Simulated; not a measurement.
# ScAl₃: reflectivity from infrared to ultraviolet

ScAl₃ (space group Pm3̄m, No. 221); a = 4.088 Å. The response was computed with PBE, from independent transitions between the bands, on a mesh of 10 × 10 × 10 k-points. The carriers enter as a Drude term with a damping of 0.20 eV, which is set by hand.

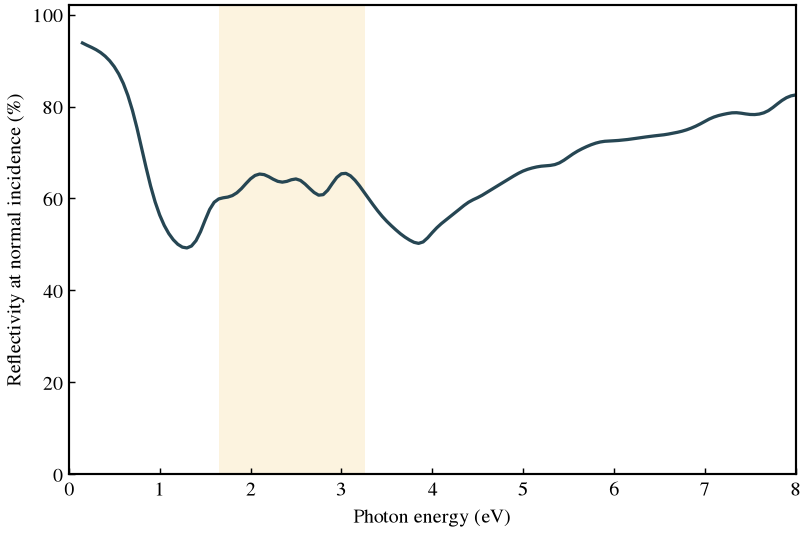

At 0.5 eV the metal reflects 89 % of the light. Within the visible range (shaded) the value runs between 60 and 65 %. The carriers alone would have a plasma energy of 5.7 eV; transitions between bands shape the curve as well.

Local fields are left out.

Measured cost: 48 s on 2 threads of Arm Neoverse V1, shared host (SCF and optical response, PBE, ScAl3, 4 atoms, k-mesh 7×7×7, cutoff 420 eV, dense mesh 10×10×10).
